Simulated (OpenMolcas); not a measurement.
**Bi³⁺: multiconfigurational calculation**

Bi³⁺. Computed at this level: state-averaged SS-RASPT2, IPEA shift 0.25, imaginary shift 0.1 hartree, closed shells 5d correlated, active space 2 electrons in the shells 6s 6p 6d; RAS3 6d with at most 2 electrons, basis ANO-R2, X2C scalar Hamiltonian, spin-orbit coupling by RASSI with atomic mean-field integrals (OpenMolcas).

### Output (extracts)
```
--- CASPT2 ---
Orbital specifications:
      -----------------------

      Symmetry species                           1   2
                                                ag  au
      Frozen orbitals                           15  19
      Inactive orbitals                          5   0
      Active orbitals                            6   3
      Secondary orbitals                        16  20
      Deleted orbitals                           0   0
      Number of basis functions                 42  42
Type of calculation                        MS-CASPT2
      Fock operator                              state-specific
      IPEA shift                                 0.25
      Real shift                                 0.00
      Imaginary shift                            0.10
      The input orbitals will be transformed to quasi-canonical
Reference energy:      -21526.9198127904
      E2 (Non-variational):      -0.3779749667
      Shift correction:          -0.0001484260
      E2 (Variational):          -0.3781233927
      Total energy:          -21527.2979361831
      Residual norm:              0.0000000962
      Reference weight:           0.93817
      Contributions to the CASPT2 correlation energy
      Active & Virtual Only:         -0.0006303361
      One Inactive Excited:          -0.0834834559
      Two Inactive Excited:          -0.2938611747
Reference energy:      -21526.9198127904
      E2 (Non-variational):      -0.3779749825
      Shift correction:          -0.0001484261
      E2 (Variational):          -0.3781234086
      Total energy:          -21527.2979361990
      Residual norm:              0.0000000962
      Reference weight:           0.93817
      Contributions to the CASPT2 correlation energy
      Active & Virtual Only:         -0.0006303362
      One Inactive Excited:          -0.0834834716
      Two Inactive Excited:          -0.2938611747
::    CASPT2 Root  1     Total energy: -21527.29793618
::    CASPT2 Root  2     Total energy: -21527.29793620
::    CASPT2 Root  3     Total energy: -21527.29793621
::    MS-CASPT2 Root  1     Total energy: -21527.29793621
::    MS-CASPT2 Root  2     Total energy: -21527.29793620
::    MS-CASPT2 Root  3     Total energy: -21527.29793618
--- CASPT2 ---
Orbital specifications:
      -----------------------

      Symmetry species                           1   2
                                                ag  au
      Frozen orbitals                           15  19
      Inactive orbitals                          5   0
      Active orbitals                            6   3
      Secondary orbitals                        16  20
      Deleted orbitals                           0   0
      Number of basis functions                 42  42
Type of calculation                        MS-CASPT2
      Fock operator                              state-specific
      IPEA shift                                 0.25
      Real shift                                 0.00
      Imaginary shift                            0.10
      The input orbitals will be transformed to quasi-canonical
Reference energy:      -21527.7733143196
      E2 (Non-variational):      -0.4055894547
      Shift correction:          -0.0001406542
      E2 (Variational):          -0.4057301088
      Total energy:          -21528.1790444284
      Residual norm:              0.0000008712
      Reference weight:           0.93544
      Contributions to the CASPT2 correlation energy
      Active & Virtual Only:         -0.0052854652
      One Inactive Excited:          -0.1068257896
      Two Inactive Excited:          -0.2934781998
Reference energy:      -21526.9538478063
      E2 (Non-variational):      -0.3533214637
      Shift correction:          -0.0001226908
      E2 (Variational):          -0.3534441546
      Total energy:          -21527.3072919609
      Residual norm:              0.0000002883
      Reference weight:           0.94544
      Contributions to the CASPT2 correlation energy
      Active & Virtual Only:         -0.0008149980
      One Inactive Excited:          -0.0590856949
      Two Inactive Excited:          -0.2934207708
::    CASPT2 Root  1     Total energy: -21528.17904443
::    CASPT2 Root  2     Total energy: -21527.30729196
::    CASPT2 Root  3     Total energy: -21527.30737438
::    CASPT2 Root  4     Total energy: -21527.30726172
::    CASPT2 Root  5     Total energy: -21527.30738061
::    CASPT2 Root  6     Total energy: -21527.30726235
::    CASPT2 Root  7     Total energy: -21527.19608939
::    MS-CASPT2 Root  1     Total energy: -21528.18152965
::    MS-CASPT2 Root  2     Total energy: -21527.30757867
::    MS-CASPT2 Root  3     Total energy: -21527.30751459
::    MS-CASPT2 Root  4     Total energy: -21527.30734494
::    MS-CASPT2 Root  5     Total energy: -21527.30717836
::    MS-CASPT2 Root  6     Total energy: -21527.30695544
::    MS-CASPT2 Root  7     Total energy: -21527.19360318
--- CASPT2 ---
Orbital specifications:
      -----------------------

      Symmetry species                           1   2
                                                ag  au
      Frozen orbitals                           15  19
      Inactive orbitals                          5   0
      Active orbitals                            6   3
      Secondary orbitals                        16  20
      Deleted orbitals                           0   0
      Number of basis functions                 42  42
Type of calculation                        MS-CASPT2
      Fock operator                              state-specific
      IPEA shift                                 0.25
      Real shift                                 0.00
      Imaginary shift                            0.10
      The input orbitals will be transformed to quasi-canonical
Reference energy:      -21527.4077549785
      E2 (Non-variational):      -0.3713435792
      Shift correction:          -0.0001213193
      E2 (Variational):          -0.3714648985
      Total energy:          -21527.7792198770
      Residual norm:              0.0000000663
      Reference weight:           0.94275
      Contributions to the CASPT2 correlation energy
      Active & Virtual Only:         -0.0007984314
      One Inactive Excited:          -0.0769748391
      Two Inactive Excited:          -0.2935703087
Reference energy:      -21527.4077549784
      E2 (Non-variational):      -0.3713437653
      Shift correction:          -0.0001213203
      E2 (Variational):          -0.3714650855
      Total energy:          -21527.7792200640
      Residual norm:              0.0000000663
      Reference weight:           0.94275
      Contributions to the CASPT2 correlation energy
      Active & Virtual Only:         -0.0007984316
      One Inactive Excited:          -0.0769750250
      Two Inactive Excited:          -0.2935703086
::    CASPT2 Root  1     Total energy: -21527.77921988
::    CASPT2 Root  2     Total energy: -21527.77922006
::    CASPT2 Root  3     Total energy: -21527.77921996
::    MS-CASPT2 Root  1     Total energy: -21527.77922006
::    MS-CASPT2 Root  2     Total energy: -21527.77921996
::    MS-CASPT2 Root  3     Total energy: -21527.77921988
--- CASPT2 ---
Orbital specifications:
      -----------------------

      Symmetry species                           1   2
                                                ag  au
      Frozen orbitals                           15  19
      Inactive orbitals                          5   0
      Active orbitals                            6   3
      Secondary orbitals                        16  20
      Deleted orbitals                           0   0
      Number of basis functions                 42  42
Type of calculation                        MS-CASPT2
      Fock operator                              state-specific
      IPEA shift                                 0.25
      Real shift                                 0.00
      Imaginary shift                            0.10
      The input orbitals will be transformed to quasi-canonical
Reference energy:      -21527.2642570674
      E2 (Non-variational):      -0.4139704388
      Shift correction:          -0.0001907975
      E2 (Variational):          -0.4141612363
      Total energy:          -21527.6784183037
      Residual norm:              0.0000002061
      Reference weight:           0.92856
      Contributions to the CASPT2 correlation energy
      Active & Virtual Only:         -0.0044139987
      One Inactive Excited:          -0.1160329546
      Two Inactive Excited:          -0.2935234856
Reference energy:      -21527.2642570674
      E2 (Non-variational):      -0.4139718612
      Shift correction:          -0.0001908064
      E2 (Variational):          -0.4141626677
      Total energy:          -21527.6784197351
      Residual norm:              0.0000002062
      Reference weight:           0.92856
      Contributions to the CASPT2 correlation energy
      Active & Virtual Only:         -0.0044140005
      One Inactive Excited:          -0.1160343754
      Two Inactive Excited:          -0.2935234854
::    CASPT2 Root  1     Total energy: -21527.67841830
::    CASPT2 Root  2     Total energy: -21527.67841974
::    CASPT2 Root  3     Total energy: -21527.67841936
::    MS-CASPT2 Root  1     Total energy: -21527.67841974
::    MS-CASPT2 Root  2     Total energy: -21527.67841936
::    MS-CASPT2 Root  3     Total energy: -21527.67841830
```

### Spin-orbit levels, grouped by J and assigned

| Configuration | Level | E (eV) | LS purity (%) | Landé g |
| --- | --- | --- | --- | --- |
| 6s² | ¹S₀ | 0 | 100 | – |
| 6s 6p | ³P°₀ | 9.156 | 100 | – |
| 6s 6p | ³P°₁ | 9.709 | 93 | 1.464 |
| 6s 6p | ³P°₂ | 11.75 | 100 | 1.501 |
| 6s 6p | ¹P°₁ | 13.94 | 93 | 1.037 |

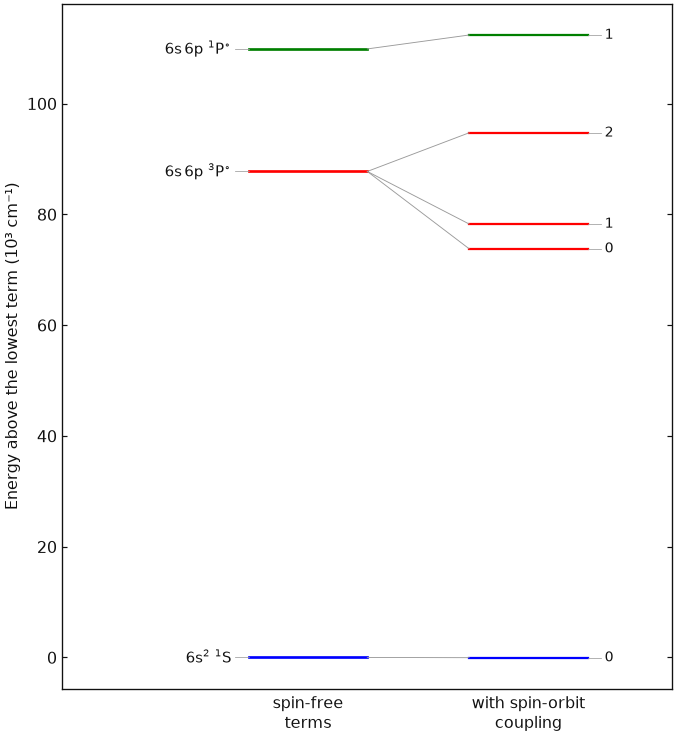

**Figure 1.** Terms of Bi IV (Bi³⁺) without and with spin-orbit coupling; numbers at the right are J. 6s² ¹S (at 0) gives the one level J = 0; 6s 6p ³P° (at 87,800 cm⁻¹) splits over 20,900 cm⁻¹ into J = 0, 1, 2 from the bottom up (normal); 6s 6p ¹P° (at 110,000 cm⁻¹) gives the one level J = 1. The ground level lies 40.2 cm⁻¹ below the lowest term.

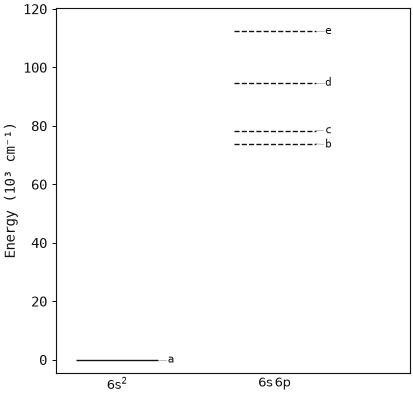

**Figure 2.** The lowest computed levels of Bi IV (Bi³⁺), 5 of them lettered. a: 6s² ¹S₀ at 0; b: 6s 6p ³P°₀ at 73,800 cm⁻¹; c: 6s 6p ³P°₁ at 78,300 cm⁻¹; d: 6s 6p ³P°₂ at 94,800 cm⁻¹; e: 6s 6p ¹P°₁ at 112,000 cm⁻¹.

### Input file
```
&GATEWAY
Coord
1

Bi 0.0 0.0 0.0
Basis=ANO-R2
Group=XYZ
NoMove
AngMom=0.0 0.0 0.0
AMFI
&SEWARD
&RASSCF
FileOrb=start.orb
Symmetry=1
Spin=3
nActEl=2 0 0
Inactive=20 19
Ras2=1 3
CIRoot=3 3 1
SDav=3
CIMx=300
Iter=120 100
PrWF=0.3
OrbListing=Nothing
MaxOrb=0
Atom
>>> COPY $Project.JobIph JOBPRE
&RASSCF
FileOrb=start.orb
Symmetry=1
Spin=3
nActEl=2 0 2
Inactive=20 19
Ras2=1 3
Ras3=5 0
CIRoot=3 3 1
SDav=18
CIMx=300
Iter=120 100
PrWF=0.3
OrbListing=Nothing
MaxOrb=0
Thrs=2.0e-7 1.0e-1 5.0e-4
Atom
>>> COPY $Project.JobIph JOB001
&RASSCF
FileOrb=start.orb
Symmetry=1
Spin=1
nActEl=2 0 2
Inactive=20 19
Ras2=1 3
Ras3=5 0
CIRoot=7 7 1
SDav=27
CIMx=300
Iter=120 100
PrWF=0.3
OrbListing=Nothing
MaxOrb=0
Thrs=2.0e-7 1.0e-1 5.0e-4
Atom
>>> COPY $Project.JobIph JOB002
&RASSCF
FileOrb=start.orb
Symmetry=2
Spin=3
nActEl=2 0 2
Inactive=20 19
Ras2=1 3
Ras3=5 0
CIRoot=3 3 1
SDav=18
CIMx=300
Iter=120 100
PrWF=0.3
OrbListing=Nothing
MaxOrb=0
Thrs=2.0e-7 1.0e-1 5.0e-4
Atom
>>> COPY $Project.JobIph JOB003
&RASSCF
FileOrb=start.orb
Symmetry=2
Spin=1
nActEl=2 0 2
Inactive=20 19
Ras2=1 3
Ras3=5 0
CIRoot=3 3 1
SDav=18
CIMx=300
Iter=120 100
PrWF=0.3
OrbListing=Nothing
MaxOrb=0
Thrs=2.0e-7 1.0e-1 5.0e-4
Atom
>>> COPY $Project.JobIph JOB004
&RASSI
NrOfJobIphs=4 3 7 3 3
1 2 3
1 2 3 4 5 6 7
1 2 3
1 2 3
IphNames
JOB001
JOB002
JOB003
JOB004
EJob
SpinOrbit
DIPRint=1.0
SOCoupling=1000.0
Subsets=2
MEES
Property=10
'ANGMOM' 1 'ANGMOM' 2 'ANGMOM' 3 'MLTPL  1' 1 'MLTPL  1' 2 'MLTPL  1' 3
'AMFI' 1 'AMFI' 2 'AMFI' 3 'MLTPL  2' 6
SOProperty=3
'ANGMOM' 1 'ANGMOM' 2 'ANGMOM' 3
>>> COPY JOB001 $Project.JobIph
&CASPT2
Multistate=3 1 2 3
Frozen=15 19
IPEA=0.25
Imaginary=0.1
MaxIter=60
WThr=0.0 0.3 0.05
PrWF=0.5
NoMix
>>> COPY JOB002 $Project.JobIph
&CASPT2
Multistate=7 1 2 3 4 5 6 7
Frozen=15 19
IPEA=0.25
Imaginary=0.1
MaxIter=60
WThr=0.0 0.3 0.05
PrWF=0.5
NoMix
>>> COPY JOB003 $Project.JobIph
&CASPT2
Multistate=3 1 2 3
Frozen=15 19
IPEA=0.25
Imaginary=0.1
MaxIter=60
WThr=0.0 0.3 0.05
PrWF=0.5
NoMix
>>> COPY JOB004 $Project.JobIph
&CASPT2
Multistate=3 1 2 3
Frozen=15 19
IPEA=0.25
Imaginary=0.1
MaxIter=60
WThr=0.0 0.3 0.05
PrWF=0.5
NoMix
```

The file start.orb holds starting orbitals from an earlier step. A driver script formed the levels outside the program, from RASSI's spin-orbit matrix and the CASPT2 energies (for multi-state variants, the effective Hamiltonian), averaged over the components of each term or state. The log and the time are those of the CASPT2 step.

### Results in brief

```tsv
quantity	value
outcome	converged
lowest level	6s² ¹S₀
first excited level	6s 6p ³P°₀, 73,846 cm⁻¹ (measured: 70,968)
energy of the lowest spin-free term	−21528.17904 hartree
energy of the lowest spin-orbit level	−21528.17923 hartree
CASPT2 correlation energy	−0.4057 hartree
largest spread among components of a term	26.1 cm⁻¹
lowest reference weight	0.929
hardware	1 CPU thread, shared host
wall time	6.8 s
```

### Notes

The run is of multi-state type; this report uses its single-state energies. To bear in mind: extra active shells serve correlation only, their own levels not computed; spin-orbit splittings of 6p ions too small; only configurations of the active space are included.
